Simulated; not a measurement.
# CH8N2OSi: one molecule under many settings

How do the results and run time of CH8N2OSi respond when the settings are drawn wide?

Computed with an electronic-structure code, Gaussian basis. Level: the settings change from run to run.

## (1) The molecule

The geometry comes from an earlier relaxation with PBE0-D4 in a triple-zeta def2 set; it is a stationary point, not always the lowest conformer.

SMILES `NCO[SiH2]N`, 13 atoms, charge 0, spin multiplicity 1.

Atoms are counted from 1 here; the program's logs count them from 0.

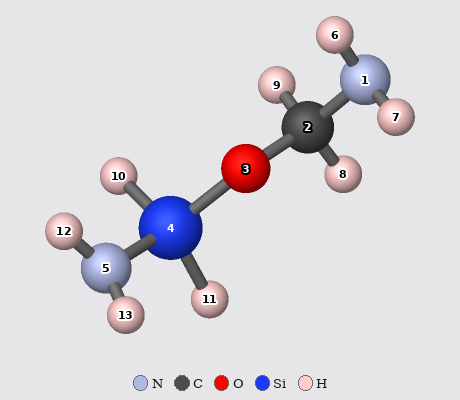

The geometry (nitrogen light blue, carbon dark grey, oxygen red, silicon blue, hydrogen pink); atoms are numbered from 1 in the order of the file.

## (2) B97M-V/6-31G*

This run has a point charge of -1.00 e beside it.

in.yaml reads:

```yaml
crystal:
  periodic: [false, false, false]
  atoms:
    - {symbol: N, position_ang: [-2.245236, -0.222558, 1.272388]}
    - {symbol: C, position_ang: [-1.046023, -0.771268, 0.743334]}
    - {symbol: O, position_ang: [-0.241244, 0.199556, 0.083742]}
    - {symbol: Si, position_ang: [1.208098, -0.138024, -0.624158]}
    - {symbol: N, position_ang: [1.930294, 1.234797, -1.325264]}
    - {symbol: H, position_ang: [-2.041121, 0.505100, 1.945496]}
    - {symbol: H, position_ang: [-2.808975, 0.184738, 0.537182]}
    - {symbol: H, position_ang: [-1.307811, -1.566054, 0.034988]}
    - {symbol: H, position_ang: [-0.473735, -1.218221, 1.564753]}
    - {symbol: H, position_ang: [2.134707, -0.667427, 0.412919]}
    - {symbol: H, position_ang: [0.993176, -1.144403, -1.699023]}
    - {symbol: H, position_ang: [2.345952, 1.947449, -0.748449]}
    - {symbol: H, position_ang: [1.572417, 1.621514, -2.183007]}
basis:
  gaussian: {orbitals: "6-31G*", point_charges: [{charge: -1.00, position_ang: [6.753, 0.739, 0.165]}]}
hamiltonian: {xc: {name: B97M-V}}
```

The run is started by

```
dft run in.yaml --threads 4 --pin off --events-out ev --progress --plain --max-ram 10444MiB
```

Standard output:

```text
Functional definition: B97M-V
  name "B97M-V"
  cite "Mardirossian & Head-Gordon, J. Chem. Phys. 142, 074111 (2015) doi:10.1063/1.4907719"
  cite "Becke, J. Chem. Phys. 107, 8554 (1997) doi:10.1063/1.475007"
  cite "Vydrov & Van Voorhis, J. Chem. Phys. 133, 244103 (2010) doi:10.1063/1.3521275"
  # Of w^i u^j: cxij and so on, Table III.
  parameter cx00 = 1.000
  parameter cx01 = 1.308
  parameter cx02 = 1.901
  parameter cx10 = 0.416
  parameter cx11 = 3.070
  parameter css00 = 1.000
  parameter css02 = -1.855
  parameter css10 = -5.668
  parameter css32 = -20.497
  parameter css42 = -20.364
  parameter cos00 = 1.000
  parameter cos01 = 1.573
  parameter cos03 = -6.298
  parameter cos10 = 2.535
  parameter cos32 = -6.427
  parameter b = 6.0
  parameter c = 0.01
  gx(w, u) = cx00 + cx01*u + cx02*u^2 + (cx10 + cx11*u)*w
  gss(w, u) = css00 + css02*u^2 + css10*w + (css32*w^3 + css42*w^4)*u^2
  gos(w, u) = cos00 + cos01*u + cos03*u^3 + cos10*w + cos32*w^3*u^2
  exchange = spin_sum(e_x_unif_s*gx(b97_w, b97_u_x))
  correlation = spin_sum(e_c_pw_mod_same_spin*gss(b97_w, b97_u_same))
      + integral(e_c_pw_mod_opposite_spin*gos(b97_w_opposite, b97_u_opposite)) + vv10(b, c)
1228 factors; their error is unknown
mean field evaluation 1: about -14058.4018 eV, gradient 7.6e1 eV
mean field evaluation 2: about -14041.0240 eV, gradient 1.2e2 eV
mean field evaluation 4: about -14069.5524 eV, gradient 7.0e0 eV
mean field evaluation 8: about -14069.6505 eV, gradient 1.4e-1 eV
mean field evaluation 16: about -14069.5667 eV, gradient 1.3e-4 eV
mean field -14069.56671420 eV, -517.0470400519 hartree, gradient 3.2e-5 eV, S^2 0.000000; 0 other end points of the search recorded, 0 dependent functions left out
reference -14069.56676310 eV, -517.0470418491 hartree; 25, 25 occupied and 70, 70 virtual orbitals, 1228 factors
Total energy: -14069.56676310 eV, -517.0470418491 hartree
```

Wall time 3.7 s (4 threads of Arm Neoverse V2, shared host).

## (3) CAM-B3LYP/def2-mTZVP

Options: charge -1, multiplicity 2, restricted open-shell orbitals, a grid of angular degree 47, D4 dispersion.

Edit in.yaml of step 2 so:

```diff
@@ -17,3 +17,6 @@
 basis:
-  gaussian: {orbitals: "6-31G*", point_charges: [{charge: -1.00, position_ang: [6.753, 0.739, 0.165]}]}
-hamiltonian: {xc: {name: B97M-V}}
+  gaussian: {orbitals: def2-mTZVP, final_grid: {core_spheres: 20, valence_spheres: 16, degree: 47}}
+total_charge: -1
+magnetization: {spin_polarized: false, initial_magnetization: 1}
+hamiltonian: {xc: {name: CAM-B3LYP}, dispersion: d4}
+output: {forces: true}
```

The command is unchanged.

Standard output:

```text
Functional definition: CAM-B3LYP
  name "CAM-B3LYP"
  cite "Yanai, Tew & Handy, Chem. Phys. Lett. 393, 51 (2004) doi:10.1016/j.cplett.2004.06.011"
  cite "Iikura, Tsuneda, Yanai & Hirao, J. Chem. Phys. 115, 3540 (2001) doi:10.1063/1.1383587"
  cite "Becke, Phys. Rev. A 38, 3098 (1988) doi:10.1103/PhysRevA.38.3098"
  cite "Lee, Yang & Parr, Phys. Rev. B 37, 785 (1988) doi:10.1103/PhysRevB.37.785"
  cite "Vosko, Wilk & Nusair, Can. J. Phys. 58, 1200 (1980) doi:10.1139/p80-159"
  parameter alpha = 0.19
  parameter beta = 0.46
  parameter omega = 0.33/bohr
  parameter ac = 0.81
  # Exact exchange under (alpha + beta erf(omega r))/r, Becke's under what is left of 1/r.
  exchange = (1 - alpha - beta)*b88_x + beta*b88_x_sr(omega) + alpha*exact_x + beta*exact_x_lr(omega)
  correlation = (1 - ac)*vwn5_c + ac*lyp_c
1170 factors; integrals over basis functions are off by at most 9.8e-4 eV
389 factors; integrals over basis functions are off by at most 1.1e-5 eV
mean field evaluation 1: about -14064.8314 eV, gradient 5.7e1 eV
mean field evaluation 2: about -14064.8498 eV, gradient 5.7e1 eV
mean field evaluation 4: about -14070.7176 eV, gradient 1.2e1 eV
mean field evaluation 8: about -14071.1762 eV, gradient 9.4e-1 eV
mean field evaluation 16: about -14071.1897 eV, gradient 1.7e-2 eV
mean field evaluation 32: about -14071.1897 eV, gradient 1.5e-5 eV
mean field -14071.18968665 eV, -517.1066831893 hartree, gradient 1.5e-5 eV, S^2 0.750000; 5 other end points of the search recorded, 0 dependent functions left out
the calculation of the forces begins
reference -14071.18984008 eV, -517.1066888278 hartree; 26, 25 occupied and 101, 102 virtual orbitals, 1170 factors
Total energy: -14071.41748900 eV, -517.1150547712 hartree
Atom 0 at    -2.245236    -0.222558     1.272388 Å, force    -0.569342    -0.208027     0.356924 eV/Å
Atom 1 at    -1.046023    -0.771268     0.743334 Å, force     0.822094     0.064914    -0.462376 eV/Å
Atom 2 at    -0.241244     0.199556     0.083742 Å, force    -1.243643    -0.235964     0.726422 eV/Å
Atom 3 at     1.208098    -0.138024    -0.624158 Å, force     0.711931    -0.034063    -0.375400 eV/Å
Atom 4 at     1.930294     1.234797    -1.325264 Å, force     0.397891    -0.786765    -0.036001 eV/Å
Atom 5 at    -2.041121     0.505100     1.945496 Å, force     0.113651     0.213027     0.016660 eV/Å
Atom 6 at    -2.808975     0.184738     0.537182 Å, force     0.010912     0.170299    -0.170909 eV/Å
Atom 7 at    -1.307811    -1.566054     0.034988 Å, force     0.013421    -0.013646     0.048305 eV/Å
Atom 8 at    -0.473735    -1.218221     1.564753 Å, force    -0.029197    -0.030680    -0.029910 eV/Å
Atom 9 at     2.134707    -0.667427     0.412919 Å, force    -0.066159    -0.065618     0.095677 eV/Å
Atom 10 at     0.993176    -1.144403    -1.699023 Å, force    -0.102644    -0.080609     0.028343 eV/Å
Atom 11 at     2.345952     1.947449    -0.748449 Å, force     0.397384     0.682794     0.692679 eV/Å
Atom 12 at     1.572417     1.621514    -2.183007 Å, force    -0.456300     0.324336    -0.890416 eV/Å
Dipole moment:    -0.924917    -0.414631     0.594917 e Å
```

Wall time 9 s (4 threads of Arm Neoverse V2, shared host); peak memory 0.44 GiB.

Largest force 1.459 eV/Å.

## (4) rPW86-PBE/def2-SVPD

Options: atoms shaken by 0.08 Å, high accuracy.

in.yaml reads:

```yaml
crystal:
  periodic: [false, false, false]
  atoms:
    - {symbol: N, position_ang: [-2.342577, -0.219955, 1.160595]}
    - {symbol: C, position_ang: [-1.170500, -0.895920, 0.597771]}
    - {symbol: O, position_ang: [-0.205270, 0.133881, 0.144722]}
    - {symbol: Si, position_ang: [1.230516, -0.138829, -0.574616]}
    - {symbol: N, position_ang: [2.075727, 1.224889, -1.338920]}
    - {symbol: H, position_ang: [-2.047685, 0.465576, 1.958456]}
    - {symbol: H, position_ang: [-2.621927, 0.271812, 0.493097]}
    - {symbol: H, position_ang: [-1.292163, -1.609009, -0.009436]}
    - {symbol: H, position_ang: [-0.529839, -1.138146, 1.591400]}
    - {symbol: H, position_ang: [2.316243, -0.601196, 0.426690]}
    - {symbol: H, position_ang: [1.130221, -1.163739, -1.718007]}
    - {symbol: H, position_ang: [2.323304, 1.974283, -0.717967]}
    - {symbol: H, position_ang: [1.385141, 1.579331, -2.282256]}
basis:
  gaussian: {orbitals: def2-SVPD}
hamiltonian: {xc: {name: rPW86-PBE}}
accuracy: high
output: {forces: true}
```

Launched as before.

Standard output:

```text
Functional definition: rPW86-PBE
  name "rPW86-PBE"
  cite "Murray, Lee & Langreth, J. Chem. Theory Comput. 5, 2754 (2009) doi:10.1021/ct900365q"
  cite "Perdew, Burke & Ernzerhof, Phys. Rev. Lett. 77, 3865 (1996) doi:10.1103/PhysRevLett.77.3865"
  parent pbe
  exchange = rpw86_x
  correlation = pbe_c
3529 factors; integrals over basis functions are off by at most 3.6e-9 eV
mean field evaluation 1: about -14067.3227 eV, gradient 9.4e1 eV
mean field evaluation 2: about -14001.5713 eV, gradient 1.9e2 eV
mean field evaluation 4: about -14083.9854 eV, gradient 2.3e1 eV
mean field evaluation 8: about -14084.9577 eV, gradient 4.0e-1 eV
mean field evaluation 16: about -14084.9527 eV, gradient 5.8e-5 eV
mean field -14084.95267916 eV, -517.6124638355 hartree, gradient 5.2e-8 eV, S^2 0.000000; 0 other end points of the search recorded, 0 dependent functions left out
the calculation of the forces begins
reference -14084.95269596 eV, -517.6124644529 hartree; 25, 25 occupied and 146, 146 virtual orbitals, 3529 factors
Total energy: -14084.95269596 eV, -517.6124644529 hartree
Atom 0 at    -2.342577    -0.219955     1.160595 Å, force     4.296004    -4.935666     7.778179 eV/Å
Atom 1 at    -1.170500    -0.895920     0.597771 Å, force     3.559899     7.416973    10.301840 eV/Å
Atom 2 at    -0.205270     0.133881     0.144722 Å, force    -1.813811     0.433774    -0.605846 eV/Å
Atom 3 at     1.230516    -0.138829    -0.574616 Å, force     3.050957    -0.757910    -1.141618 eV/Å
Atom 4 at     2.075727     1.224889    -1.338920 Å, force    -3.329283    -0.220096    -3.631378 eV/Å
Atom 5 at    -2.047685     0.465576     1.958456 Å, force    -0.471041    -1.635649    -1.773409 eV/Å
Atom 6 at    -2.621927     0.271812     0.493097 Å, force    -4.150327     6.058989    -7.618154 eV/Å
Atom 7 at    -1.292163    -1.609009    -0.009436 Å, force    -1.393633    -5.920382    -5.395203 eV/Å
Atom 8 at    -0.529839    -1.138146     1.591400 Å, force    -1.621485    -1.063002    -1.903441 eV/Å
Atom 9 at     2.316243    -0.601196     0.426690 Å, force    -0.681138     0.047012    -0.202802 eV/Å
Atom 10 at     1.130221    -1.163739    -1.718007 Å, force    -0.194801     0.298863     0.491667 eV/Å
Atom 11 at     2.323304     1.974283    -0.717967 Å, force     0.042963     1.009389     0.168800 eV/Å
Atom 12 at     1.385141     1.579331    -2.282256 Å, force     2.705696    -0.732295     3.531362 eV/Å
Dipole moment:    -0.209282     0.229455     0.010437 e Å
```

It took 15 s on 4 threads of Arm Neoverse V2, shared host; peak memory 0.95 GiB.

Largest force 13.184 eV/Å, dipole 1.49 D.

## (5) revPBE0/6-31++G**

Set apart from the defaults: density fitting with def2-universal-jkfit.

in.yaml reads:

```yaml
crystal:
  periodic: [false, false, false]
  atoms:
    - {symbol: N, position_ang: [-2.245236, -0.222558, 1.272388]}
    - {symbol: C, position_ang: [-1.046023, -0.771268, 0.743334]}
    - {symbol: O, position_ang: [-0.241244, 0.199556, 0.083742]}
    - {symbol: Si, position_ang: [1.208098, -0.138024, -0.624158]}
    - {symbol: N, position_ang: [1.930294, 1.234797, -1.325264]}
    - {symbol: H, position_ang: [-2.041121, 0.505100, 1.945496]}
    - {symbol: H, position_ang: [-2.808975, 0.184738, 0.537182]}
    - {symbol: H, position_ang: [-1.307811, -1.566054, 0.034988]}
    - {symbol: H, position_ang: [-0.473735, -1.218221, 1.564753]}
    - {symbol: H, position_ang: [2.134707, -0.667427, 0.412919]}
    - {symbol: H, position_ang: [0.993176, -1.144403, -1.699023]}
    - {symbol: H, position_ang: [2.345952, 1.947449, -0.748449]}
    - {symbol: H, position_ang: [1.572417, 1.621514, -2.183007]}
basis:
  gaussian: {orbitals: "6-31++G**", fitting: {mean_field: def2-universal-jkfit}}
hamiltonian: {xc: {name: revPBE0}}
```

Same command.

Standard output:

```text
Functional definition: revPBE0
  name "revPBE0"
  cite "Zhang & Yang, Phys. Rev. Lett. 80, 890 (1998) doi:10.1103/PhysRevLett.80.890"
  cite "Adamo & Barone, J. Chem. Phys. 110, 6158 (1999) doi:10.1063/1.478522"
  cite "Perdew, Burke & Ernzerhof, Phys. Rev. Lett. 77, 3865 (1996) doi:10.1103/PhysRevLett.77.3865"
  parameter a = 0.25
  parameter kappa = 1.245
  parameter beta = 0.06672455060314922
  exchange = (1 - a)*pbe_x(kappa = kappa, mu = beta*pi^2/3) + a*exact_x
  correlation = pbe_c(beta = beta)
578 factors; integrals over basis functions are off by at most 3.3e-1 eV
mean field evaluation 1: about -14055.9960 eV, gradient 8.3e1 eV
mean field evaluation 2: about -14040.4477 eV, gradient 1.2e2 eV
mean field evaluation 4: about -14069.1843 eV, gradient 7.6e0 eV
mean field evaluation 8: about -14069.2890 eV, gradient 8.1e-2 eV
mean field -14069.28897125 eV, -517.0368331868 hartree, gradient 3.6e-5 eV, S^2 0.000000; 0 other end points of the search recorded, 0 dependent functions left out
reference -14069.28906585 eV, -517.0368366634 hartree; 25, 25 occupied and 122, 122 virtual orbitals, 578 factors
Total energy: -14069.28906585 eV, -517.0368366634 hartree
```

Wall time 1.3 s (4 threads of Arm Neoverse V2, shared host).

## (6) revPBE/def2-TZVPP

Options: high accuracy.

Edit in.yaml of step 5 so:

```diff
@@ -17,3 +17,4 @@
 basis:
-  gaussian: {orbitals: "6-31++G**", fitting: {mean_field: def2-universal-jkfit}}
-hamiltonian: {xc: {name: revPBE0}}
+  gaussian: {orbitals: def2-TZVPP}
+hamiltonian: {xc: {name: revPBE}}
+accuracy: high
```

Launched as before.

Standard output:

```text
Functional definition: revPBE
  name "revPBE"
  cite "Zhang & Yang, Phys. Rev. Lett. 80, 890 (1998) doi:10.1103/PhysRevLett.80.890"
  cite "Perdew, Burke & Ernzerhof, Phys. Rev. Lett. 77, 3865 (1996) doi:10.1103/PhysRevLett.77.3865"
  parameter kappa = 1.245
  parameter beta = 0.06672455060314922
  exchange = pbe_x(kappa = kappa, mu = beta*pi^2/3)
  correlation = pbe_c(beta = beta)
5037 factors; integrals over basis functions are off by at most 4.1e-8 eV
mean field evaluation 1: about -14054.5818 eV, gradient 1.0e2 eV
mean field evaluation 2: about -13999.4279 eV, gradient 1.8e2 eV
mean field evaluation 4: about -14072.2599 eV, gradient 2.1e1 eV
mean field evaluation 8: about -14073.0350 eV, gradient 4.7e-1 eV
mean field evaluation 16: about -14073.0355 eV, gradient 1.5e-5 eV
mean field -14073.03545945 eV, -517.1745140888 hartree, gradient 1.9e-8 eV, S^2 0.000000; 0 other end points of the search recorded, 0 dependent functions left out
reference -14073.03546529 eV, -517.1745143034 hartree; 25, 25 occupied and 253, 253 virtual orbitals, 5037 factors
Total energy: -14073.03546529 eV, -517.1745143034 hartree
```

It took 16 s on 4 threads of Arm Neoverse V2, shared host; peak memory 2.1 GiB.

## (7) B2PLYP/def2-mTZVPP

Set apart from the defaults: multiplicity 3, atoms shaken by 0.15 Å, high accuracy.

in.yaml reads:

```yaml
crystal:
  periodic: [false, false, false]
  atoms:
    - {symbol: N, position_ang: [-2.259055, -0.158640, 1.186827]}
    - {symbol: C, position_ang: [-1.044655, -0.790449, 0.785590]}
    - {symbol: O, position_ang: [-0.409276, -0.079935, 0.069794]}
    - {symbol: Si, position_ang: [1.271789, -0.382655, -0.538384]}
    - {symbol: N, position_ang: [2.129810, 1.331997, -1.039698]}
    - {symbol: H, position_ang: [-2.061843, 0.463846, 1.701664]}
    - {symbol: H, position_ang: [-2.621311, -0.021309, 0.428093]}
    - {symbol: H, position_ang: [-1.337952, -1.644696, -0.117130]}
    - {symbol: H, position_ang: [-0.386593, -1.262301, 1.681903]}
    - {symbol: H, position_ang: [2.007859, -0.760100, 0.558856]}
    - {symbol: H, position_ang: [1.153844, -0.963807, -1.706029]}
    - {symbol: H, position_ang: [2.416832, 1.769630, -0.949053]}
    - {symbol: H, position_ang: [1.600330, 1.503073, -2.409500]}
basis:
  gaussian: {orbitals: def2-mTZVPP}
magnetization: {spin_polarized: true, initial_magnetization: 2}
hamiltonian: {xc: {name: B2PLYP}}
accuracy: high
output: {forces: true}
```

Same command.

Standard output:

```text
Functional definition: B2PLYP
  name "B2PLYP"
  cite "Grimme, J. Chem. Phys. 124, 034108 (2006) doi:10.1063/1.2148954"
  cite "Becke, Phys. Rev. A 38, 3098 (1988) doi:10.1103/PhysRevA.38.3098"
  cite "Lee, Yang & Parr, Phys. Rev. B 37, 785 (1988) doi:10.1103/PhysRevB.37.785"
  parameter a = 0.53
  parameter c = 0.27
  exchange = (1 - a)*b88_x + a*exact_x
  correlation = (1 - c)*lyp_c + c*(mp2_os + mp2_ss)
3332 factors; integrals over basis functions are off by at most 1.2e-8 eV
mean field evaluation 1: about -14006.6813 eV, gradient 7.0e1 eV
mean field evaluation 2: about -14006.7408 eV, gradient 7.0e1 eV
mean field evaluation 4: about -14017.2103 eV, gradient 4.0e1 eV
mean field evaluation 8: about -14029.5991 eV, gradient 5.7e0 eV
mean field evaluation 16: about -14029.8770 eV, gradient 2.7e-2 eV
mean field evaluation 32: about -14029.8770 eV, gradient 8.8e-6 eV
mean field evaluation 64: about -14006.8765 eV, gradient 4.8e1 eV
mean field -14029.87698542 eV, -515.5884694222 hartree, gradient 5.7e-8 eV, S^2 2.009276; 0 other end points of the search recorded, 0 dependent functions left out
9 core orbitals not correlated: weight in the atoms' cores, before any rotation towards them, 1.000 or more for the frozen orbitals, at most 0.000 for the correlated occupied ones
reference -14029.87701480 eV, -515.5884705016 hartree; 17, 15 occupied and 132, 134 virtual orbitals, 3332 factors
second order -26.21985176 eV of doubles, -0.00000000 eV of singles
the calculation of the forces begins
Total energy: -14036.95637477 eV, -515.8486321821 hartree
Atom 0 at    -2.259055    -0.158640     1.186827 Å, force     2.056627   -14.096740     2.038059 eV/Å
Atom 1 at    -1.044655    -0.790449     0.785590 Å, force    -5.204172   -11.047971     4.698041 eV/Å
Atom 2 at    -0.409276    -0.079935     0.069794 Å, force    11.591281     9.665448    -8.631285 eV/Å
Atom 3 at     1.271789    -0.382655    -0.538384 Å, force    -2.016328     6.441467     2.792233 eV/Å
Atom 4 at     2.129810     1.331997    -1.039698 Å, force   -75.927850  -115.932766   -22.561798 eV/Å
Atom 5 at    -2.061843     0.463846     1.701664 Å, force     2.678615    11.435971     8.724886 eV/Å
Atom 6 at    -2.621311    -0.021309     0.428093 Å, force    -5.936091     2.982045    -9.988255 eV/Å
Atom 7 at    -1.337952    -1.644696    -0.117130 Å, force    -0.417109     0.142894     3.381036 eV/Å
Atom 8 at    -0.386593    -1.262301     1.681903 Å, force    -1.878986     0.624607    -1.377867 eV/Å
Atom 9 at     2.007859    -0.760100     0.558856 Å, force     1.159197    -1.199043     1.504840 eV/Å
Atom 10 at     1.153844    -0.963807    -1.706029 Å, force    -0.116869    -2.118406    -3.630957 eV/Å
Atom 11 at     2.416832     1.769630    -0.949053 Å, force    74.525819   112.965304    24.505712 eV/Å
Atom 12 at     1.600330     1.503073    -2.409500 Å, force    -0.514134     0.137190    -1.454645 eV/Å
Dipole moment:     0.485027    -0.155770     0.202256 e Å
```

It took 42 s on 4 threads of Arm Neoverse V2, shared host; peak memory 1.3 GiB.

Largest force 140.408 eV/Å, dipole 2.63 D, ⟨S²⟩ 2.009.

[end of part 1 of 2]
